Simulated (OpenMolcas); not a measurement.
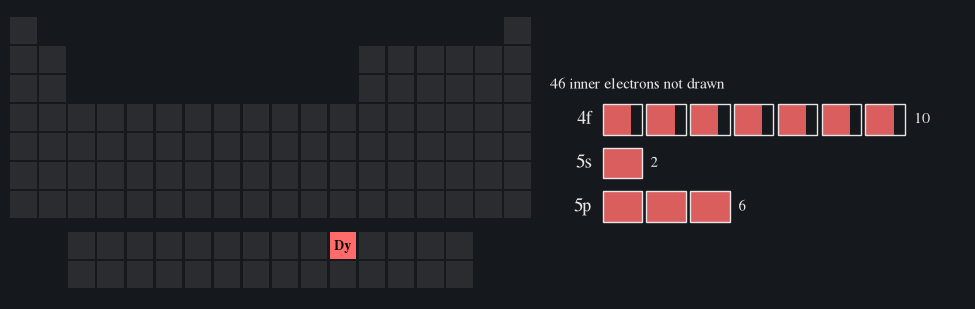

**Figure 1.** Left, the place of dysprosium in the periodic table; right, the outer shells of the leading configuration of the lowest level: a box for each of the 2l + 1 orbitals, shaded by the share of the shell that is filled, with the electron count at the right.

**Multiconfigurational calculation: Dy²⁺ (part 1 of 2)**

- system: Dy²⁺, among 6 point charges of −1 e at 2.49 Å, trigonal antiprism (D3d), axial distortion 0.91, whose field is part of the energies.
- method: state-averaged CASSCF, active space 10 electrons in the shell 4f, basis ANO-RCC-VDZP, DKH2 scalar Hamiltonian, spin-orbit coupling by RASSI with atomic mean-field integrals (OpenMolcas)

**Input file**
```
&GATEWAY
Coord
1

Dy 0.0 0.0 0.0
Basis=ANO-RCC-VDZP
Group=XYZ
NoMove
AngMom=0.0 0.0 0.0
AMFI
XField
3 Angstrom 0
0.000000 1.902116 1.606877 -1.000000
1.647281 -0.951058 1.606877 -1.000000
1.647281 0.951058 -1.606877 -1.000000
&SEWARD
&RASSCF
FileOrb=start.orb
Symmetry=1
Spin=5
nActEl=10 0 0
Inactive=15 12
Ras2=0 7
CIRoot=35 35 1
SDav=35
CIMx=300
Iter=120 100
PrWF=0.3
OrbListing=Nothing
MaxOrb=0
>>> COPY $Project.JobIph JOB001
&RASSCF
FileOrb=start.orb
Symmetry=1
Spin=3
nActEl=10 0 0
Inactive=15 12
Ras2=0 7
CIRoot=162 162 1
SDav=210
CIMx=300
Iter=120 100
PrWF=0.3
OrbListing=Nothing
MaxOrb=0
CIOnly
>>> COPY $Project.JobIph JOB002
&RASSCF
FileOrb=start.orb
Symmetry=1
Spin=1
nActEl=10 0 0
Inactive=15 12
Ras2=0 7
CIRoot=162 162 1
SDav=196
CIMx=300
Iter=120 100
PrWF=0.3
OrbListing=Nothing
MaxOrb=0
CIOnly
>>> COPY $Project.JobIph JOB003
&RASSI
NrOfJobIphs=3 32 106 31
1 2 3 4 5 6 7 8 9 10 11 12 13 14 15 16 17 18 19 20 21 22 23 24 25 26 27
28 29 30 31 32
1 2 3 4 5 6 7 8 9 10 11 12 13 14 15 16 17 18 19 20 21 22 23 24 25 26 27
28 29 30 31 32 33 34 35 36 37 38 39 40 41 42 43 44 45 46 47 48 49 50 51
52 53 54 55 56 57 58 59 60 61 62 63 64 65 66 67 68 69 70 71 72 73 74 75
76 77 78 79 80 81 82 83 84 85 86 87 88 89 90 91 92 93 94 95 96 97 98 99
100 101 102 103 104 105 106
1 2 3 4 5 6 7 8 9 10 11 12 13 14 15 16 17 18 19 20 21 22 23 24 25 26 27
28 29 30 31
IphNames
JOB001
JOB002
JOB003
EJob
SpinOrbit
DIPRint=1.0
SOCoupling=1000.0
Subsets=2
Property=9
'ANGMOM' 1 'ANGMOM' 2 'ANGMOM' 3 'MLTPL  1' 1 'MLTPL  1' 2 'MLTPL  1' 3
'AMFI' 1 'AMFI' 2 'AMFI' 3
SOProperty=3
'ANGMOM' 1 'ANGMOM' 2 'ANGMOM' 3
```

The file start.orb holds starting orbitals from an earlier step. A driver script formed the levels outside the program, from RASSI's spin-orbit matrix and the active-space energies, averaged over the components of each term or state.

Hardware: 1 thread of Arm Neoverse V1, 24 GiB of memory available, shared host.

Run as:
```bash
OMP_NUM_THREADS=1 MOLCAS_MEM=2252 MOLCAS_PROJECT=a pymolcas a.inp > a.log  # once for each step of the input, in one work folder
```

**The program's output (extracts)**
```
--- SEWARD ---
Basis set label: DY.ANO-RCC...7S6P4D2F1G.

      Electronic valence basis set:
      ------------------
      Associated Effective Charge  66.000000 au
      Associated Actual Charge     66.000000 au
      Nuclear Model: Point charge

      Shell  nPrim  nBasis  Cartesian Spherical Contaminant
         s      25       7        X
         p      22       6        X
         d      15       4                 X
         f      11       2                 X
         g       4       1                 X
                  Relativistic Douglas-Kroll-Hess integrals:
                    - DKH order of Hamiltonian: 2
                    - DKH order of Properties : 0
                  Atomic mean-field integrals
--- RASSCF ---
Wave function specifications:
      -----------------------------

      Number of closed shell electrons          54
      Number of electrons in active shells      10
      Max number of holes in RAS1 space          0
      Max nr of electrons in RAS3 space          0
      Number of inactive orbitals               27
      Number of active orbitals                  7
      Number of secondary orbitals              34
      Spin quantum number                      2.0
      State symmetry                             1
Orbital specifications:
      -----------------------

      Symmetry species                           1   2
                                                ag  au
      Frozen orbitals                            0   0
      Inactive orbitals                         15  12
      Active orbitals                            0   7
      RAS1 orbitals                              0   0
      RAS2 orbitals                              0   7
      RAS3 orbitals                              0   0
      Secondary orbitals                        21  13
      Deleted orbitals                           0   0
      Number of basis functions                 36  32
      Number of CSFs                            35
      Number of root(s) required                35
      Iter CI   SX   CI       RASSCF       Energy    max ROT     max BLB   max BLB  Level Ln srch  Step   QN
          iter iter root      energy       change     param      element    value   shift minimum  type update
 Nr of preliminary CI iterations:   1
      Total energies have been shifted. Add               -12000.00 au
        1   1   12    0  -148.23278902    0.00E+00   3.11E-02   19  32 2 -1.14E-01*  0.04   0.00    SX    NO
        2   1   10    0  -148.22858866    4.20E-03* -3.53E-02   18  31 2  1.35E-01*  0.00   0.00    SX    NO
        3   1   11    0  -148.21743111    1.12E-02*  4.40E-02   19  32 2 -1.66E-01*  0.09   0.00    SX    NO
        4   1   10    0  -148.20199265    1.54E-02* -5.30E-02   19  32 2  2.07E-01*  0.00   0.00    SX    NO
        5   1   11    0  -148.18193012    2.01E-02* -3.45E-02   19  32 2 -2.40E-01*  0.16   0.45    SX   YES
        6   1   10    0  -148.24625617   -6.43E-02*  6.13E-03   14  27 2  4.77E-02*  0.00   0.84    QN   YES
        7   1   10    0  -148.24877267   -2.52E-03* -5.56E-04   19  32 2 -4.09E-03*  0.00   0.92    QN   YES
        8   1    8    0  -148.24879426   -2.16E-05* -1.14E-04   12  20 1  1.32E-04*  0.00   1.00    QN   YES
        9   1    6    0  -148.24879431   -5.32E-08* -2.32E-05   18  24 2 -1.50E-05   0.00   0.91    QN   YES
       10   1    4    0  -148.24879432   -2.10E-09  -6.41E-07    8  24 2 -3.02E-06   0.00   0.99    QN   YES
      Convergence after 10 iterations
       11   1    4    0  -148.24879432   -3.82E-11  -6.41E-07   13  26 1  2.33E-07   0.00   0.99    QN   YES
      Natural orbitals and occupation numbers for root  1
      sym 2:   1.421438   1.248059   1.751941   1.000000   1.751942   1.248058   1.578562
      Natural orbitals and occupation numbers for root  2
      sym 2:   1.726291   1.726291   1.273270   1.007390   1.273271   1.550149   1.443339
      Natural orbitals and occupation numbers for root  3
      sym 2:   1.530307   1.470122   1.040584   1.938870   1.040292   1.466850   1.512976
::    RASSCF root number  1 Total energy: -12148.32420951
::    RASSCF root number  2 Total energy: -12148.32419944
::    RASSCF root number  3 Total energy: -12148.32411938
::    RASSCF root number  4 Total energy: -12148.32411938
::    RASSCF root number  5 Total energy: -12148.32387466
::    RASSCF root number  6 Total energy: -12148.32387466
::    RASSCF root number  7 Total energy: -12148.32344593
::    RASSCF root number  8 Total energy: -12148.32339983
::    RASSCF root number  9 Total energy: -12148.32315119
::    RASSCF root number 10 Total energy: -12148.32315119
::    RASSCF root number 11 Total energy: -12148.32296847
::    RASSCF root number 12 Total energy: -12148.32296847
::    RASSCF root number 13 Total energy: -12148.32289982
::    RASSCF root number 14 Total energy: -12148.24949583
::    RASSCF root number 15 Total energy: -12148.24949583
::    RASSCF root number 16 Total energy: -12148.24949031
::    RASSCF root number 17 Total energy: -12148.24904437
::    RASSCF root number 18 Total energy: -12148.24904437
::    RASSCF root number 19 Total energy: -12148.24884205
::    RASSCF root number 20 Total energy: -12148.24769866
::    RASSCF root number 21 Total energy: -12148.24766419
::    RASSCF root number 22 Total energy: -12148.20696407
::    RASSCF root number 23 Total energy: -12148.20679465
::    RASSCF root number 24 Total energy: -12148.20679465
::    RASSCF root number 25 Total energy: -12148.20599615
::    RASSCF root number 26 Total energy: -12148.20599615
::    RASSCF root number 27 Total energy: -12148.20561326
::    RASSCF root number 28 Total energy: -12148.20561326
::    RASSCF root number 29 Total energy: -12148.20550831
::    RASSCF root number 30 Total energy: -12148.20503976
--- RASSCF ---
Wave function specifications:
      -----------------------------

      Number of closed shell electrons          54
      Number of electrons in active shells      10
      Max number of holes in RAS1 space          0
      Max nr of electrons in RAS3 space          0
      Number of inactive orbitals               27
      Number of active orbitals                  7
      Number of secondary orbitals              34
      Spin quantum number                      1.0
      State symmetry                             1
Orbital specifications:
      -----------------------

      Symmetry species                           1   2
                                                ag  au
      Frozen orbitals                            0   0
      Inactive orbitals                         15  12
      Active orbitals                            0   7
      RAS1 orbitals                              0   0
      RAS2 orbitals                              0   7
      RAS3 orbitals                              0   0
      Secondary orbitals                        21  13
      Deleted orbitals                           0   0
      Number of basis functions                 36  32
      Number of CSFs                           210
      Number of root(s) required               162
      Iter CI   SX   CI       RASSCF       Energy    max ROT     max BLB   max BLB  Level Ln srch  Step   QN
          iter iter root      energy       change     param      element    value   shift minimum  type update
 Nr of preliminary CI iterations:   1
        1   1    0    0-12148.14762997    0.00E+00   0.00E+00   19  32 2 -1.04E-02*  0.00   0.00    SX    NO
      Natural orbitals and occupation numbers for root  1
      sym 2:   1.462957   1.415747   1.415748   1.412677   1.430656   1.430656   1.431559
      Natural orbitals and occupation numbers for root  2
      sym 2:   1.434091   1.401229   1.411419   1.409546   1.434904   1.457153   1.451658
      Natural orbitals and occupation numbers for root  3
      sym 2:   1.460338   1.415380   1.403830   1.420288   1.412269   1.433420   1.454476
::    RASSCF root number  1 Total energy: -12148.23500347
::    RASSCF root number  2 Total energy: -12148.23500134
::    RASSCF root number  3 Total energy: -12148.23500134
::    RASSCF root number  4 Total energy: -12148.23499337
::    RASSCF root number  5 Total energy: -12148.23499337
::    RASSCF root number  6 Total energy: -12148.23498645
::    RASSCF root number  7 Total energy: -12148.23492069
::    RASSCF root number  8 Total energy: -12148.23491020
::    RASSCF root number  9 Total energy: -12148.23491020
::    RASSCF root number 10 Total energy: -12148.23488215
::    RASSCF root number 11 Total energy: -12148.23488215
::    RASSCF root number 12 Total energy: -12148.23482533
::    RASSCF root number 13 Total energy: -12148.23482312
::    RASSCF root number 14 Total energy: -12148.23471203
::    RASSCF root number 15 Total energy: -12148.23471203
::    RASSCF root number 16 Total energy: -12148.21079980
::    RASSCF root number 17 Total energy: -12148.21079980
::    RASSCF root number 18 Total energy: -12148.21065934
::    RASSCF root number 19 Total energy: -12148.21065934
::    RASSCF root number 20 Total energy: -12148.21037037
::    RASSCF root number 21 Total energy: -12148.21034047
::    RASSCF root number 22 Total energy: -12148.20992833
::    RASSCF root number 23 Total energy: -12148.20992833
::    RASSCF root number 24 Total energy: -12148.20957906
::    RASSCF root number 25 Total energy: -12148.20957906
::    RASSCF root number 26 Total energy: -12148.20943669
::    RASSCF root number 27 Total energy: -12148.20106501
::    RASSCF root number 28 Total energy: -12148.20106501
::    RASSCF root number 29 Total energy: -12148.20077098
::    RASSCF root number 30 Total energy: -12148.20075337
--- RASSCF ---
Wave function specifications:
      -----------------------------

      Number of closed shell electrons          54
      Number of electrons in active shells      10
      Max number of holes in RAS1 space          0
      Max nr of electrons in RAS3 space          0
      Number of inactive orbitals               27
      Number of active orbitals                  7
      Number of secondary orbitals              34
      Spin quantum number                      0.0
      State symmetry                             1
Orbital specifications:
      -----------------------

      Symmetry species                           1   2
                                                ag  au
      Frozen orbitals                            0   0
      Inactive orbitals                         15  12
      Active orbitals                            0   7
      RAS1 orbitals                              0   0
      RAS2 orbitals                              0   7
      RAS3 orbitals                              0   0
      Secondary orbitals                        21  13
      Deleted orbitals                           0   0
      Number of basis functions                 36  32
      Number of CSFs                           196
      Number of root(s) required               162
      Iter CI   SX   CI       RASSCF       Energy    max ROT     max BLB   max BLB  Level Ln srch  Step   QN
          iter iter root      energy       change     param      element    value   shift minimum  type update
 Nr of preliminary CI iterations:   1
        1   1    0    0-12148.07252095    0.00E+00   0.00E+00   19  32 2 -1.77E-02*  0.00   0.00    SX    NO
      Natural orbitals and occupation numbers for root  1
      sym 2:   1.568266   1.312578   1.582604   1.046288   1.582604   1.312578   1.595082
      Natural orbitals and occupation numbers for root  2
      sym 2:   1.510579   1.349080   1.781670   1.109502   1.268660   1.364810   1.615700
      Natural orbitals and occupation numbers for root  3
      sym 2:   1.585011   1.339451   1.265044   1.108779   1.783732   1.373059   1.544923
::    RASSCF root number  1 Total energy: -12148.18139273
::    RASSCF root number  2 Total energy: -12148.18135035
::    RASSCF root number  3 Total energy: -12148.18135035
::    RASSCF root number  4 Total energy: -12148.18123153
::    RASSCF root number  5 Total energy: -12148.18123153
::    RASSCF root number  6 Total energy: -12148.18108037
::    RASSCF root number  7 Total energy: -12148.18102064
::    RASSCF root number  8 Total energy: -12148.18082660
::    RASSCF root number  9 Total energy: -12148.18082660
::    RASSCF root number 10 Total energy: -12148.18056527
::    RASSCF root number 11 Total energy: -12148.18056527
::    RASSCF root number 12 Total energy: -12148.18026248
::    RASSCF root number 13 Total energy: -12148.18026215
::    RASSCF root number 14 Total energy: -12148.17995424
::    RASSCF root number 15 Total energy: -12148.17995424
::    RASSCF root number 16 Total energy: -12148.17962447
::    RASSCF root number 17 Total energy: -12148.17962447
::    RASSCF root number 18 Total energy: -12148.16479203
::    RASSCF root number 19 Total energy: -12148.16479203
::    RASSCF root number 20 Total energy: -12148.16467588
::    RASSCF root number 21 Total energy: -12148.16399474
::    RASSCF root number 22 Total energy: -12148.16399474
::    RASSCF root number 23 Total energy: -12148.15288143
::    RASSCF root number 24 Total energy: -12148.15287576
::    RASSCF root number 25 Total energy: -12148.15287576
::    RASSCF root number 26 Total energy: -12148.15266803
::    RASSCF root number 27 Total energy: -12148.15191345
::    RASSCF root number 28 Total energy: -12148.15191345
::    RASSCF root number 29 Total energy: -12148.15102290
::    RASSCF root number 30 Total energy: -12148.15102290
```

(Continued in part 2.) Outcome of the run: converged.

The OpenMolcas run behind this took 81 s of wall time on one thread of Arm Neoverse V1. The machine was shared with other jobs.
